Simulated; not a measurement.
# Au(CO)(SMe) (C2H3AuOS): one molecule under many settings

How do the results and run time of Au(CO)(SMe) (C2H3AuOS) respond when the settings are drawn wide?

Method: the settings change from run to run; program: unnamed code, Gaussian basis.

**1. The geometry**

An earlier PBE-D4/def2-SVP relaxation fixed the geometry. Au takes a core potential in def2 sets; no spin-orbit term is included.

8 atoms, charge 0, spin multiplicity 1.

Atoms are counted from 1 here; the program's logs count them from 0.

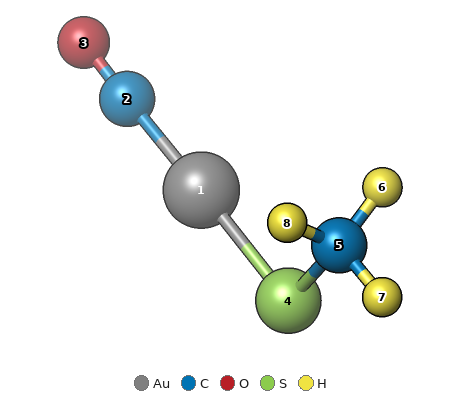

The structure; gold grey, carbon blue, oxygen red, sulfur green, hydrogen yellow; atoms are numbered from 1 in the order of the file.

**2. PBE0/def2-TZVP**

Set apart from the defaults: charge +1, multiplicity 2, restricted open-shell orbitals, D3(BJ) dispersion.

in.yaml

```yaml
crystal:
  periodic: [false, false, false]
  atoms:
    - {symbol: Au, position_ang: [0.467491, -0.914160, 1.068521]}
    - {symbol: C, position_ang: [0.411831, -1.013839, 2.994198]}
    - {symbol: O, position_ang: [0.355802, -1.035136, 4.144221]}
    - {symbol: S, position_ang: [0.559284, -0.842492, -1.216707]}
    - {symbol: C, position_ang: [-0.317680, 0.716401, -1.657658]}
    - {symbol: H, position_ang: [-1.373689, 0.702359, -1.327983]}
    - {symbol: H, position_ang: [-0.293623, 0.780053, -2.762780]}
    - {symbol: H, position_ang: [0.190583, 1.606814, -1.241821]}
basis:
  gaussian: {orbitals: def2-TZVP}
total_charge: 1
magnetization: {spin_polarized: false, initial_magnetization: 1}
hamiltonian: {xc: {name: PBE0}, dispersion: d3bj}
output: {forces: true}
```

Command:

```console
$ dft run in.yaml --threads 2 --pin off --events-out ev --progress --plain --max-ram 4352MiB
```

Standard output, shortened:

```text
Functional definition: PBE0
  name "PBE0"
  cite "Adamo & Barone, J. Chem. Phys. 110, 6158 (1999) doi:10.1063/1.478522"
  cite "Perdew, Burke & Ernzerhof, Phys. Rev. Lett. 77, 3865 (1996) doi:10.1103/PhysRevLett.77.3865"
  parent pbe
[...]
1325 factors; their error is unknown
[...]
mean field -18685.32132410 eV, -686.6728932950 hartree, gradient 7.0e-5 eV, S^2 0.750000; 2 other end points of the search recorded, 0 dependent functions left out
[...]
reference -18685.32135609 eV, -686.6728944707 hartree; 29, 28 occupied and 159, 160 virtual orbitals, 1325 factors
Total energy: -18685.49678748 eV, -686.6793414551 hartree
Atom 0 at     0.467491    -0.914160     1.068521 Å, force     0.049429    -0.035295    -0.490183 eV/Å
Atom 1 at     0.411831    -1.013839     2.994198 Å, force    -0.263095    -0.038478     4.795975 eV/Å
Atom 2 at     0.355802    -1.035136     4.144221 Å, force     0.229548     0.033323    -4.176561 eV/Å
Atom 3 at     0.559284    -0.842492    -1.216707 Å, force    -0.579422     1.021455    -0.179603 eV/Å
Atom 4 at    -0.317680     0.716401    -1.657658 Å, force     0.133853    -0.173490    -0.670870 eV/Å
Atom 5 at    -1.373689     0.702359    -1.327983 Å, force     0.511416    -0.179863     0.095582 eV/Å
Atom 6 at    -0.293623     0.780053    -2.762780 Å, force     0.022531    -0.090602     0.563866 eV/Å
Atom 7 at     0.190583     1.606814    -1.241821 Å, force    -0.104260    -0.537051     0.061793 eV/Å
Dipole moment:    -0.209721     0.416496    -0.537716 e Å
```

It took 12 s on 2 threads of AMD EPYC 7R43, shared host; peak memory 0.71 GiB.

Largest force 4.803 eV/Å.

**3. r2SCAN/def2-TZVP**

Set apart from the defaults: the search for lower states set to off.

in.yaml, as its differences from that of step 2:

```diff
@@ -13,5 +13,3 @@
   gaussian: {orbitals: def2-TZVP}
-total_charge: 1
-magnetization: {spin_polarized: false, initial_magnetization: 1}
-hamiltonian: {xc: {name: PBE0}, dispersion: d3bj}
-output: {forces: true}
+hamiltonian: {xc: {name: r2SCAN}}
+scf: {lower_state_search: off}
```

Same command.

Standard output, shortened:

```text
Functional definition: r2SCAN
  name "r2SCAN"
  cite "Furness, Kaplan, Ning, Perdew & Sun, J. Phys. Chem. Lett. 11, 8208 (2020) doi:10.1021/acs.jpclett.0c02405"
  cite "Furness, Kaplan, Ning, Perdew & Sun, J. Phys. Chem. Lett. 11, 9248 (2020) doi:10.1021/acs.jpclett.0c03077"
  parent r2scan
[...]
1262 factors; their error is unknown
[...]
mean field -18701.02895919 eV, -687.2501382374 hartree, gradient 3.3e-6 eV, S^2 0.000000; 0 other end points of the search recorded, 0 dependent functions left out
reference -18701.02897243 eV, -687.2501387240 hartree; 29, 29 occupied and 159, 159 virtual orbitals, 1262 factors
Total energy: -18701.02897243 eV, -687.2501387240 hartree
Checks for a lower state left out: stability, starts, cluster_reference, orbital_swaps, neighbouring_geometries, increment
```

Run time: 3.6 s. Hardware: 2 threads of AMD EPYC 7R43, shared host.

**4. r2SCANh/def2-mTZVPP**

Options: coordinates scaled by 0.96.

in.yaml

```yaml
crystal:
  periodic: [false, false, false]
  atoms:
    - {symbol: Au, position_ang: [0.448792, -0.877593, 1.025780]}
    - {symbol: C, position_ang: [0.395358, -0.973285, 2.874430]}
    - {symbol: O, position_ang: [0.341570, -0.993731, 3.978452]}
    - {symbol: S, position_ang: [0.536913, -0.808793, -1.168039]}
    - {symbol: C, position_ang: [-0.304973, 0.687745, -1.591352]}
    - {symbol: H, position_ang: [-1.318741, 0.674265, -1.274864]}
    - {symbol: H, position_ang: [-0.281878, 0.748851, -2.652269]}
    - {symbol: H, position_ang: [0.182960, 1.542542, -1.192148]}
basis:
  gaussian: {orbitals: def2-mTZVPP}
hamiltonian: {xc: {name: r2SCANh}}
scf: {omitted_lower_state_checks: [starts]}
```

Launched as before.

Standard output, shortened:

```text
Functional definition: r2SCANh
  name "r2SCANh"
  cite "Bursch, Neugebauer, Ehlert & Grimme, J. Chem. Phys. 156, 134105 (2022) doi:10.1063/5.0086040"
  cite "Furness, Kaplan, Ning, Perdew & Sun, J. Phys. Chem. Lett. 11, 8208 (2020) doi:10.1021/acs.jpclett.0c02405"
  cite "Furness, Kaplan, Ning, Perdew & Sun, J. Phys. Chem. Lett. 11, 9248 (2020) doi:10.1021/acs.jpclett.0c03077"
  parent r2scan
[...]
1267 factors; their error is unknown
[...]
mean field -18699.14147743 eV, -687.1807745623 hartree, gradient 6.3e-5 eV, S^2 0.000000; 0 other end points of the search recorded, 0 dependent functions left out
reference -18699.14148903 eV, -687.1807749885 hartree; 29, 29 occupied and 111, 111 virtual orbitals, 1267 factors
Total energy: -18699.14148903 eV, -687.1807749885 hartree
Checks for a lower state left out: starts
```

Run time: 5.5 s. Hardware: 2 threads of AMD EPYC 7R43, shared host.

**5. MP2/def2-TZVP**

This run has correlated electrons set to outside_noble_gas, the search for lower states set to light.

in.yaml

```yaml
crystal:
  periodic: [false, false, false]
  atoms:
    - {symbol: Au, position_ang: [0.467491, -0.914160, 1.068521]}
    - {symbol: C, position_ang: [0.411831, -1.013839, 2.994198]}
    - {symbol: O, position_ang: [0.355802, -1.035136, 4.144221]}
    - {symbol: S, position_ang: [0.559284, -0.842492, -1.216707]}
    - {symbol: C, position_ang: [-0.317680, 0.716401, -1.657658]}
    - {symbol: H, position_ang: [-1.373689, 0.702359, -1.327983]}
    - {symbol: H, position_ang: [-0.293623, 0.780053, -2.762780]}
    - {symbol: H, position_ang: [0.190583, 1.606814, -1.241821]}
basis:
  gaussian: {orbitals: def2-TZVP}
hamiltonian: {xc: {name: HF}}
correlation: {method: mp2, electrons: outside_noble_gas}
scf: {lower_state_search: light}
```

The command is unchanged.

Standard output:

```text
Functional definition: HF
  name "HF"
  cite "Fock, Z. Phys. 61, 126 (1930) doi:10.1007/BF01340294"
  parent pbe
  exchange = exact_x
  correlation = 0
1352 factors; integrals over basis functions are off by at most 1.3e-3 eV
mean field evaluation 1: about -18629.7871 eV, gradient 3.7e1 eV
mean field evaluation 2: about -18630.3068 eV, gradient 3.8e1 eV
mean field evaluation 4: about -18633.6808 eV, gradient 4.7e0 eV
mean field evaluation 8: about -18633.7549 eV, gradient 4.6e-1 eV
mean field evaluation 16: about -18633.7559 eV, gradient 2.8e-6 eV
mean field -18633.75590794 eV, -684.7778992035 hartree, gradient 2.8e-6 eV, S^2 0.000000; 0 other end points of the search recorded, 0 dependent functions left out
12 core orbitals not correlated: weight in the atoms' cores, before any rotation towards them, 1.000 or more for the frozen orbitals, at most 0.000 for the correlated occupied ones
reference -18633.75590794 eV, -684.7778992035 hartree; 17, 17 occupied and 159, 159 virtual orbitals, 1352 factors
second order -28.55532306 eV of doubles, -0.00000000 eV of singles
Total energy: -18662.31123100 eV, -685.8272879703 hartree
```

Run time: 3.9 s. Hardware: 2 threads of AMD EPYC 7R43, shared host.

**6. PBEsol/def2-TZVP**

Set apart from the defaults: atoms shaken by 0.08 Å, finite nuclei.

in.yaml

```yaml
crystal:
  periodic: [false, false, false]
  atoms:
    - {symbol: Au, position_ang: [0.404687, -0.777020, 0.948183]}
    - {symbol: C, position_ang: [0.476752, -0.988732, 2.976689]}
    - {symbol: O, position_ang: [0.310236, -0.965521, 4.132872]}
    - {symbol: S, position_ang: [0.545280, -0.764356, -1.181436]}
    - {symbol: C, position_ang: [-0.267290, 0.699789, -1.797250]}
    - {symbol: H, position_ang: [-1.362580, 0.715034, -1.426083]}
    - {symbol: H, position_ang: [-0.258491, 0.774998, -2.718096]}
    - {symbol: H, position_ang: [0.250533, 1.690960, -1.155685]}
basis:
  gaussian: {orbitals: def2-TZVP, nuclear_model: gaussian}
hamiltonian: {xc: {name: PBEsol}}
scf: {omitted_lower_state_checks: [starts]}
output: {forces: true}
```

The command is unchanged.

Standard output, shortened:

```text
Functional definition: PBEsol
  name "PBEsol"
  cite "Perdew et al., Phys. Rev. Lett. 100, 136406 (2008) doi:10.1103/PhysRevLett.100.136406"
  cite "Perdew, Burke & Ernzerhof, Phys. Rev. Lett. 77, 3865 (1996) doi:10.1103/PhysRevLett.77.3865"
  parent pbesol
[...]
1262 factors; their error is unknown
[...]
mean field -18655.09917562 eV, -685.5622498237 hartree, gradient 6.0e-5 eV, S^2 0.000000; 0 other end points of the search recorded, 0 dependent functions left out
[...]
reference -18655.09921891 eV, -685.5622514144 hartree; 29, 29 occupied and 159, 159 virtual orbitals, 1262 factors
Total energy: -18655.09921891 eV, -685.5622514144 hartree
Atom 0 at     0.404687    -0.777020     0.948183 Å, force     0.520209    -0.587372     3.463260 eV/Å
Atom 1 at     0.476752    -0.988732     2.976689 Å, force    -1.073287     0.601327     0.823520 eV/Å
Atom 2 at     0.310236    -0.965521     4.132872 Å, force     0.640205    -0.201596    -2.492838 eV/Å
Atom 3 at     0.545280    -0.764356    -1.181436 Å, force     0.281390    -0.571148    -1.875894 eV/Å
Atom 4 at    -0.267290     0.699789    -1.797250 Å, force    -0.886214     2.344826    12.396211 eV/Å
Atom 5 at    -1.362580     0.715034    -1.426083 Å, force     1.339307    -0.019823    -0.608330 eV/Å
Atom 6 at    -0.258491     0.774998    -2.718096 Å, force     0.552541     0.819293    -9.430156 eV/Å
Atom 7 at     0.250533     1.690960    -1.155685 Å, force    -1.374150    -2.385506    -2.275773 eV/Å
Dipole moment:    -0.131219     0.212486     0.246713 e Å
Checks for a lower state left out: starts
```

Run time: 3.4 s. Hardware: 2 threads of AMD EPYC 7R43, shared host.

Largest force 12.647 eV/Å, dipole 1.69 D.

**7. B3LYP/def2-SVPD**

This run has D4 dispersion.

in.yaml

```yaml
crystal:
  periodic: [false, false, false]
  atoms:
    - {symbol: Au, position_ang: [0.467491, -0.914160, 1.068521]}
    - {symbol: C, position_ang: [0.411831, -1.013839, 2.994198]}
    - {symbol: O, position_ang: [0.355802, -1.035136, 4.144221]}
    - {symbol: S, position_ang: [0.559284, -0.842492, -1.216707]}
    - {symbol: C, position_ang: [-0.317680, 0.716401, -1.657658]}
    - {symbol: H, position_ang: [-1.373689, 0.702359, -1.327983]}
    - {symbol: H, position_ang: [-0.293623, 0.780053, -2.762780]}
    - {symbol: H, position_ang: [0.190583, 1.606814, -1.241821]}
basis:
  gaussian: {orbitals: def2-SVPD}
hamiltonian: {xc: {name: B3LYP}, dispersion: d4}
scf: {omitted_lower_state_checks: [starts]}
output: {forces: true}
```

Same command.

Standard output, shortened:

```text
Functional definition: B3LYP
  name "B3LYP"
  cite "Stephens, Devlin, Chabalowski & Frisch, J. Phys. Chem. 98, 11623 (1994) doi:10.1021/j100096a001"
  cite "Becke, Phys. Rev. A 38, 3098 (1988) doi:10.1103/PhysRevA.38.3098"
  cite "Lee, Yang & Parr, Phys. Rev. B 37, 785 (1988) doi:10.1103/PhysRevB.37.785"
  cite "Vosko, Wilk & Nusair, Can. J. Phys. 58, 1200 (1980) doi:10.1139/p80-159"
[...]
1436 factors; integrals over basis functions are off by at most 1.3e-3 eV
[...]
mean field -18695.47129355 eV, -687.0458977924 hartree, gradient 5.6e-5 eV, S^2 0.000000; 0 other end points of the search recorded, 0 dependent functions left out
[...]
reference -18695.47158747 eV, -687.0459085938 hartree; 29, 29 occupied and 120, 120 virtual orbitals, 1436 factors
Total energy: -18695.78758148 eV, -687.0575211595 hartree
Atom 0 at     0.467491    -0.914160     1.068521 Å, force     0.018869    -0.023516    -0.091117 eV/Å
Atom 1 at     0.411831    -1.013839     2.994198 Å, force    -0.109553    -0.016668     2.005125 eV/Å
Atom 2 at     0.355802    -1.035136     4.144221 Å, force     0.091203     0.015159    -1.675648 eV/Å
Atom 3 at     0.559284    -0.842492    -1.216707 Å, force     0.007233     0.007889    -0.192495 eV/Å
Atom 4 at    -0.317680     0.716401    -1.657658 Å, force    -0.146581     0.267816    -0.153642 eV/Å
Atom 5 at    -1.373689     0.702359    -1.327983 Å, force     0.299654    -0.000466    -0.086643 eV/Å
Atom 6 at    -0.293623     0.780053    -2.762780 Å, force    -0.020137     0.005820     0.304637 eV/Å
Atom 7 at     0.190583     1.606814    -1.241821 Å, force    -0.140689    -0.256034    -0.110217 eV/Å
Dipole moment:    -0.149548     0.212153     0.456745 e Å
Checks for a lower state left out: starts
```

Run time: 5.5 s. Hardware: 2 threads of AMD EPYC 7R43, shared host.

Largest force 2.008 eV/Å, dipole 2.52 D.

(Continued in part 2 of 2.)
